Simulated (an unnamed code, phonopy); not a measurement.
## CaO (Lime): B_T against temperature, fitted and tested on a withheld row

System: CaO (Lime), 1 Ca and 1 O in the cell, space group Fm-3m. Cell as run: a = 3.329, b = 3.329, c = 3.329 Å, angles 60.0, 60.0, 60.0°, 2 atoms. From the study “CaO (Lime, Fm-3m): phonons against volume”.

Method: DFT LDA, scalar-relativistic, plane waves, PAW (unnamed code). Settings shared by all rows: cutoff 420 eV.

Phonopy-qha, vinet fit of F(V) at each temperature; no electronic free energy.

Computed values, one withheld:

```csv
temperature (K),B_T (GPa)
100,125.03
150,123.92
200,122.51
250,120.94
300,119.28
350,117.55
400,115.76
450,?
500,112.08
550,110.18
600,108.24
650,106.28
700,104.28
750,102.24
800,100.18
850,98.08
```

**Question.** Choose a law, fit it, and give the withheld B_T (temperature = 450 K).

**Law.** Once most modes are excited, both the growth of the volume and the vibrations' own part of the curvature go almost in proportion to T, so B_T is close to a straight line. Only rows from 300 K up are used. In symbols, B_T = c0 + c1 τ, τ = T/100 K, with B_T in GPa.

**Fit.** Least squares on 11 rows: the means are 5.86364 for τ and 108.559 for the value; the sums about the means are Sxx = 34.0455 and Sxy = -131.226. So c1 = Sxy/Sxx = -3.8544 and c0 = 108.559 − c1 × 5.86364 = 131.16.

```csv
temperature (K),τ,computed,fit,computed − fit
300,3,119.28,119.597,-0.317
350,3.5,117.55,117.670,-0.120
400,4,115.76,115.742,0.018
500,5,112.08,111.888,0.192
550,5.5,110.18,109.961,0.219
600,6,108.24,108.034,0.206
650,6.5,106.28,106.106,0.174
700,7,104.28,104.179,0.101
750,7.5,102.24,102.252,-0.012
800,8,100.18,100.325,-0.145
850,8.5,98.08,98.398,-0.318
```

The modulus falls by 3.85 GPa for each 100 K, 3.2 % of its value at 300 K.

**Prediction.** At temperature = 450 K, τ = 4.5, so the law predicts 113.815 GPa. The computed value is 113.94 GPa, 0.125 above the prediction (0.1 % of it). The row lies between fitted rows, so this is an interpolation. The miss is smaller than the rms residual of the fit, 0.192.

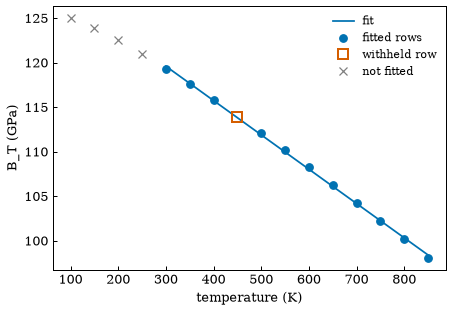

The rows, the fitted law and the withheld row.

Wall times in the study that this comes from, which may hold more runs than are used here (unnamed code, LDA, CaO, 2 atoms, cutoff 420 eV), all on 4 threads of Intel Xeon Platinum 8488C (Sapphire Rapids), shared host:

| run | k-mesh | q-mesh | runs | wall time |
| --- | --- | --- | --- | --- |
| SCF | 6×6×6 | – | 1 | 1.3 s |
| cell relaxation | 8×8×8 | – | 2 | 0.48 to 1.5 s each |
| DFPT phonons | 8×8×8 | 4×4×4 | 6 | 23 to 28 s each |
| SCF | 8×8×8 | – | 5 | 0.25 to 1.3 s each |

[Logs are printed without paths, hosts, clocks, repeated set-up lines and the standing remarks that a program may print on its own settings, such as how far it seeks lower states.]

[Hosts, paths, dates, database ids (printed as entryN), source tags and the programs' standing remarks are cut or masked in the printed files.]

[A step with changed settings may run another functional than the one named; its input shows which.]

[Pressures of single members of a volume series are the stress at the run's cutoff; with an incomplete basis they can lie off −dE/dV of the same runs, and they are not shown converged.]
